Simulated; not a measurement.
**BiOCl (P4/nmm): how G0W0 depends on its starting point**

One-shot GW is not self-consistent; how far does the start matter for BiOCl (P4/nmm)?

Main program and level: unnamed code; G0W0 on several functionals, plane waves, PAW.

## 1. The structure

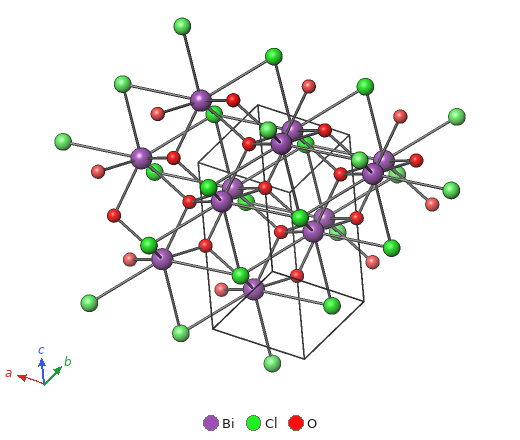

Start, viewed from a free direction; bismuth purple, chlorine green, oxygen red. 2×2×1 cells are drawn. Some periodic images of atoms are drawn too.

The cell and positions come from the Crystallography Open Database and are kept as given unless a step says otherwise. Spin-orbit coupling is left out unless a step names it. The default PAW set here is soft_2. Its files were made with PBE.

## 2. G0W0 on LDA

G0W0 replaces the xc potential by the self-energy, built once from these orbitals. Only a window of levels is corrected, while the sums run over the empty bands that the input names.

This step: G0W0 on LDA, plane waves, PAW.

input.yaml reads:

```yaml
crystal:
  lattice:
    - [3.88551, 0.0, 0.0]
    - [0.0, 3.88551, 0.0]
    - [0.0, 0.0, 7.3489]
  atoms:
    - { symbol: Bi, position: [0.5, 0.0, 0.32904] }
    - { symbol: Bi, position: [0.0, 0.5, 0.67096] }
    - { symbol: Cl, position: [0.0, 0.5, 0.1472] }
    - { symbol: Cl, position: [0.5, 0.0, 0.8528] }
    - { symbol: O, position: [0.0, 0.0, 0.5] }
    - { symbol: O, position: [0.5, 0.5, 0.5] }
kpoints:
  mp_grid: { grid: [4, 4, 2] }
hamiltonian:
  xc: lda
scf:
  occupations: { method: fixed }
gw:
  n_empty_bands: 878
  ecut_chi: 230.0
  qp_bands: [v2, c2]
  qp_kpoints: band_edges
  screening: { model: contour_deformation }
```

Run with:

```
> dft run input.yaml --threads 3 --pin off --max-ram 64512MiB --backend cuda --events-out ev --progress --plain --runs-dir out --devices 1 --max-vram 24GiB  # rebuilt from the run's record
```

Numbers of over 12 decimals in the logs are rounded to 6 here.

What it wrote:

```text
GPUs: using 1 of 1 available (devices: 1).
Engine: dft, x86_64-unknown-linux-gnu
Pseudopotentials: kind: paw
Pseudopotential: Bi, paw, valence charge 15, recommended cutoff 420 eV (normal), Bi.paw
Pseudopotential: Cl, paw, valence charge 7, recommended cutoff 420 eV (normal), Cl.paw
Pseudopotential: O, paw, valence charge 6, recommended cutoff 420 eV (normal), O.paw
Functional definition: SPW92
  exchange = slater_x
  correlation = pw_c
device memory: the entry about to start is reckoned to put 1.4 GiB on a device that reports 45.8 GiB free (of which the cap on the GPU budget leaves the run 24.0 GiB)
GPU FFT provider: cuFFT
GPU libraries: cuBLAS 13.8.2, cuFFT 12.4.0, cuSOLVER 12.3.4
Crystal: 6 atoms, lattice volume = 110.948 Å³
Basis set: ecut = 420 eV, 2177 PW (Γ)
Bands: 34, of which v1, the nominal top of the filled ones, is band 28 counted from 1 (27 counted from 0)
Symmetry: 16 space group operations
Space group: P4/nmm (ITA 129), of the structure as read, at distance tolerance 4.8e-5 Å
k-points: 12 of 32
Non-local potential: Bi, projectors of the file, l = 0: 2, l = 1: 2, l = 2: 2, l = 3: 2
Non-local potential: Cl, projectors of the file, l = 0: 2, l = 1: 2, l = 2: 2
Non-local potential: O, projectors of the file, l = 0: 2, l = 1: 2, l = 2: 1
PAW form: soft (Blöchl's): semilocal exchange-correlation on the pseudo side does not see the compensation charge
PAW frozen core: Bi, regenerated for the run's functional, and the local potential with it (the file was generated under x = pbe(κ = 0.804, μ = 0.219515), c = pbe(β = 0.066725))
PAW frozen core: Cl, regenerated for the run's functional, and the local potential with it (the file was generated under x = pbe(κ = 0.804, μ = 0.219515), c = pbe(β = 0.066725))
PAW frozen core: O, regenerated for the run's functional, and the local potential with it (the file was generated under x = pbe(κ = 0.804, μ = 0.219515), c = pbe(β = 0.066725))
PAW one-centre angular grid: Bi, 590 points (default); XC on 64 Gauss nodes
PAW one-centre angular grid: Cl, 110 points (default); XC on 64 Gauss nodes
PAW one-centre angular grid: O, 110 points (default); XC on 64 Gauss nodes
Initial density: superposition of atomic densities (neutral atoms: chi_scale 0, normalization atom), corrected by the library's trained network
Initial wavefunctions: pseudopotential atomic-orbital guess
GPU buffer pool allocated for 36450 grid points (all kernels)
GPU transforms: local potential and band sums: pruned to the plane-wave sphere, on 25×25×50
Functional: x = slater, c = lda
SCF iter   1: F=—  HF=-27373.204448 eV  |F-HF|=—  |Δ(HF+E_count)|=         —  Δρ=1.24e-2  dr2=1.69e-1  ethr=1.77e-3  ⟨swp⟩=5.0  Hψ=1546  notcnv=0  defer=46
preconditioner: auto → Resta (q_TF=auto, 2.434 Å⁻¹)  ε∞=3.6  [insulator: Δε(μ)=2.421 eV  Ē_g=16.512 eV  n_scr=28 (ndim 8)  ℏωp=26.4 eV  f_vac=0.006  ε∞_Penn≈3.6]
SCF iter   2: F=—  HF=-27373.167377 eV  |F-HF|=—  |Δ(HF+E_count)|=   3.71e-2  Δρ=5.61e-3  dr2=3.53e-2  ethr=3.02e-4  ⟨swp⟩=2.2  Hψ=741  notcnv=0  defer=48
SCF iter   3: F=—  HF=-27373.161084 eV  |F-HF|=—  |Δ(HF+E_count)|=   6.29e-3  Δρ=2.38e-3  dr2=5.14e-3  ethr=6.30e-5  ⟨swp⟩=2.0  Hψ=573  notcnv=0  defer=48
SCF iter   4: F=—  HF=-27373.159998 eV  |F-HF|=—  |Δ(HF+E_count)|=   1.09e-3  Δρ=9.98e-4  dr2=1.02e-3  ethr=9.17e-6  ⟨swp⟩=1.8  Hψ=423  notcnv=0  defer=48
SCF iter   5: F=—  HF=-27373.159741 eV  |F-HF|=—  |Δ(HF+E_count)|=   2.57e-4  Δρ=1.91e-4  dr2=3.92e-5  ethr=1.83e-6  ⟨swp⟩=2.6  Hψ=536  notcnv=0  defer=29
SCF iter   6: F=—  HF=-27373.159735 eV  |F-HF|=—  |Δ(HF+E_count)|=   5.46e-6  Δρ=3.05e-5  dr2=9.91e-7  ethr=6.99e-8  ⟨swp⟩=2.7  Hψ=601  notcnv=0  defer=22
SCF iter   7: F=-27373.159735 eV  HF=-27373.159735 eV  |F-HF|=4.50e-9  |Δ(HF+E_count)|=   2.37e-7  Δρ=4.28e-6  dr2=2.75e-8  ethr=1.79e-10  ⟨swp⟩=9.2  Hψ=1770  notcnv=0
SCF 1 converged in 7 iterations: F = -27373.159735 eV  dr2 = 2.75e-8
  greatest PAW one-centre occupation: 0.991 electrons in one spin orbital (limit 2), on the Bi atom at site 1 (counted from 0), in its partial waves of l = 2
device memory: the entry about to start is reckoned to put 1.9 GiB on a device that reports 45.8 GiB free (of which the cap on the GPU budget leaves the run 24.0 GiB)
NSCF: frozen V_eff on 12 k-points
the band table was solved once the SCF had ended and its energy, with any forces and stress, was formed, with the checks that follow a solve (1613 applications of the Hamiltonian). They found nothing against the state; the energy, forces and stress were not computed again (output.eigenvalues in the input reference)
device memory: the entry about to start is reckoned to put 5.3 GiB on a device that reports 45.8 GiB free (of which the cap on the GPU budget leaves the run 24.0 GiB)
NSCF: frozen V_eff on 12 k-points
G₀W₀ screening: q 1/12
[... further progress lines ...]
SCF converged after 7 iterations
Free energy (F): -27373.159735 eV
Harris-Foulkes:  -27373.159735 eV  (|F-HF|=4.50e-9)
Internal energy: -27373.159735 eV  (E = F + TS)
E sigma→0 (E₀):  -27373.159735 eV
Fermi energy:    7.520125 eV
--- Per-component energies (eV) ---
  E_band       = -210.405073
  E_kinetic    = 1273.331199
  E_local      = -4735.484706  (includes V_loc(G=0)·N_el)
  E_nonlocal   = 1296.615411
  E_hartree    = 1662.565846
  E_xc         = -660.007034
  E_vxc        = -721.134509  (∫ρ·V_xc dr)
  E_paw        = -22249.856456  (= ΣΔE_a)
  E_vpaw       = -648.873067  (= ΣTr[D̂ρ^β])
  E_aug_tail   = 0.004217  (compensation charges beyond the density's cutoff)
  E_ewald      = -3960.893269
  E_core_change = 0.565057  (= ΣΔE_core)
  E_smearing   = -0.000000  (= −TS)
  E_closure    = -0.000000  (closes the sum)
  Σ components = -27373.159735   (vs F -27373.159735, Δ=0.00e0)
--- Band table (eV; the first three rows and the last of 12) ---
  k-point 0: bands = [... 24 lower, 6.5547, 6.5547, 6.6140, 6.8038, 10.5917, 11.2706, 12.8213, 12.8213, ... 2 higher]
  k-point 1: bands = [... 24 lower, 6.8425, 6.8425, 7.1952, 7.2400, 10.0904, 10.4306, 12.8319, 12.8319, ... 2 higher]
  k-point 2: bands = [... 24 lower, 6.5821, 7.0880, 7.1954, 7.3186, 11.8077, 12.1687, 12.3415, 12.5179, ... 2 higher]
  k-point 11: bands = [... 24 lower, 6.2078, 6.2078, 6.9270, 6.9270, 12.0294, 12.0294, 13.5504, 13.5504, ... 2 higher]
--- G₀W₀: contour deformation, 7 samples at zero and on the imaginary axis and 1 off it, 32 q-points, 878 empty bands' worth ---
  eigenvalues of the whole cell's RPA ε∞ on this k-mesh (on a slab, of 1 + 4πα/V) = 5.2808, 6.6016, 6.6016; static W/v taken at q = 0 is 0.163179
  bands read: the sum over 906 bands ends inside a degenerate multiplet in 2 slots, whose members it reads at an even weight; the widest, k=0: bands 906 to 907 (counted from 1) at 1/2 each
  gw.qp_kpoints: band_edges: 12 of 12 stored k-points solved, in 2 passes; an edge of the gap read off the rows below is read off those points alone
    ik  band        ε_KS         Σx   Σc(E_QP)       V_xc       Z   E_QP_lin       E_QP  E_QP is
     0    27      6.6140   -21.2356     3.1603   -17.3162  0.7400     5.8445     5.8550  root
     0    28      6.8038   -21.6441     2.5769   -18.3828  0.7495     6.1121     6.1195  root
     0    29     10.5917   -10.9627    -3.9579   -15.4571  0.8057    11.1310    11.1282  root
     0    30     11.2706   -10.9516    -3.9429   -15.4379  0.7989    11.8169    11.8139  root
     1    27      7.1952   -23.7000     3.2615   -19.8728  0.7387     6.6246     6.6294  root
     1    28      7.2400   -21.1029     2.5678   -17.5574  0.7500     6.2457     6.2623  root
     1    29     10.0904    -9.9321    -3.7725   -14.2155  0.8108    10.6036    10.6013  root
     1    30     10.4306    -9.5404    -4.0999   -14.2123  0.8142    11.0058    11.0027  root
     2    27      7.1954   -22.5333     2.5794   -19.3450  0.7500     6.5813     6.5865  root
     2    28      7.3186   -21.7944     2.6525   -18.3099  0.7486     6.4758     6.4867  root
     2    29     11.8077   -11.4421    -4.0100   -16.1020  0.7913    12.4621    12.4576  root
     2    30     12.1687   -10.9084    -4.2725   -15.8330  0.7915    12.8259    12.8207  root
     3    27      7.0303   -21.4861     2.7767   -17.8291  0.7462     6.1366     6.1500  root
     3    28      7.4239   -22.8460     2.5775   -19.6469  0.7496     6.7970     6.8023  root
     3    29     11.5658   -11.5974    -3.8925   -16.0989  0.7909    12.1788    12.1749  root
     3    30     11.8146   -11.1153    -4.1300   -15.8724  0.7937    12.4461    12.4417  root
     4    27      7.5056   -22.0437     2.2941   -19.0305  0.7552     6.7793     6.7865  root
     4    28      7.5056   -22.0437     2.2941   -19.0305  0.7552     6.7793     6.7865  root
     4    29     12.0905   -11.2908    -3.9747   -15.8745  0.7901    12.7036    12.6995  root
     4    30     12.0905   -11.2908    -3.9747   -15.8745  0.7901    12.7036    12.6995  root
     5    27      7.5201   -21.8738     2.3857   -18.7285  0.7540     6.7523     6.7606  root
     5    28      7.5201   -21.8738     2.3857   -18.7285  0.7540     6.7523     6.7606  root
     5    29     11.8866   -10.9122    -3.9524   -15.4558  0.7946    12.4816    12.4779  root
     5    30     11.8866   -10.9122    -3.9524   -15.4558  0.7946    12.4816    12.4779  root
[...]
10    27      6.9266   -26.1317     4.3126   -21.4114  0.7215     6.5163     6.5189  root
    10    28      6.9266   -26.1317     4.3126   -21.4114  0.7215     6.5163     6.5189  root
    10    29     11.6114   -10.8820    -4.0110   -15.4740  0.8003    12.1958    12.1924  root
    10    30     11.6114   -10.8820    -4.0110   -15.4740  0.8003    12.1958    12.1924  root
    11    27      6.9270   -26.1275     4.3090   -21.4107  0.7216     6.5166     6.5192  root
    11    28      6.9270   -26.1275     4.3090   -21.4107  0.7216     6.5166     6.5192  root
    11    29     12.0294   -12.2410    -4.0147   -16.8096  0.7901    12.5865    12.5833  root
    11    30     12.0294   -12.2410    -4.0147   -16.8096  0.7901    12.5865    12.5833  root
```

Wall time 30 s (1 × NVIDIA H100 80GB HBM3 (shared by 3 runs) with 3 threads of AMD EPYC 7R13 (Zen 3), shared host); peak memory 2.9 GiB; 55 s of CPU time.

The column dr2 measures how far the density is from self-consistency, as an energy; F and HF (Harris–Foulkes) agree once it is small.

Numbers from this step:

```
bands summed                                 : 906
RPA ε∞ on this mesh (eigenvalues)            : 5.281, 6.602, 6.602
plane waves in the screening matrix          : 895
q-points in the mesh                         : 32
G0W0 gap on the mesh                         : 3.799 eV
k of the valence top                         : 0, 0.25, -0.5
k of the conduction bottom                   : 0, 0, -0.5
starting gap on the mesh                     : 2.570 eV
Z at the valence top                         : 0.7496
Z at the conduction bottom                   : 0.8108
least direct G0W0 gap on the computed points : 3.972 eV
```

The gap on the mesh goes from 2.57 eV to 3.80 eV, a correction of +1.23 eV, though a band edge has moved to another state.

(Part 1 of 2 ends here.)

[Paths, hosts, dates, memory and timing lines, banners, echoed tables and standing remarks are left out of the program output.]

[Logs are printed without paths, hosts, clocks, repeated set-up lines and the standing remarks that a program may print on its own settings, such as how far it seeks lower states.]

[Runs of the session that timed out or met a known fault of the program may be left out.]

[Cells called generated may have been cut or substituted from an entry of the Crystallography Open Database or the Materials Project.]

[Hosts, paths, dates, database ids (printed as entryN), source tags and the programs' standing remarks are cut or masked in the printed files.]
